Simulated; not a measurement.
# NiO: crystal structure

NiO (space group Fm3̄m, No. 225), a = 4.266 Å. The picture shows the structure after relaxing cell and atoms with PBE+U.

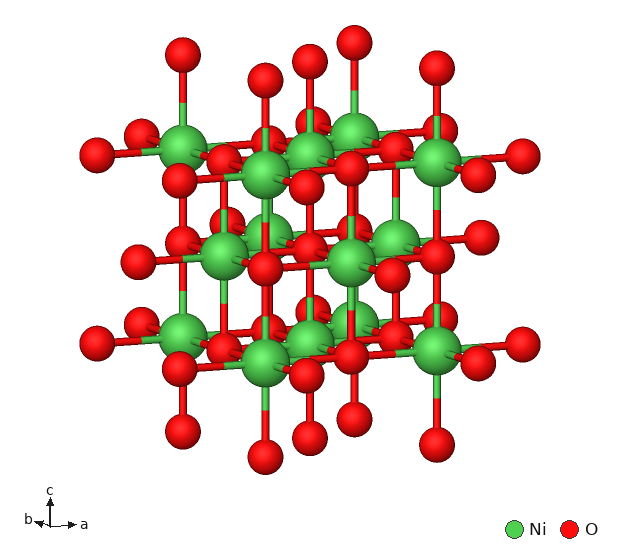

Atoms beyond the cell are drawn where they complete the neighbours of those inside.

**How many O atoms surround each Ni, and how are they arranged?** Six O, at the corners of a regular octahedron, 2.13 Å away.

**And seen from O: to which atoms is it bound?** To six Ni.

**Which formula do these two numbers give?** Each Ni has 6 bonds to O and each O has 6 to Ni, so there is 6/6 = 1 O for each Ni: NiO.

The relaxed cell's volume is 6.4 % larger than the measured one.

The run (cell relaxation, PBE+U, spin-polarised, NiO, 2 atoms, k-mesh 11×11×11, cutoff 420 eV) took 35 s on 3 threads of Intel Xeon at 2.80GHz (Skylake/Cascade Lake), shared host.
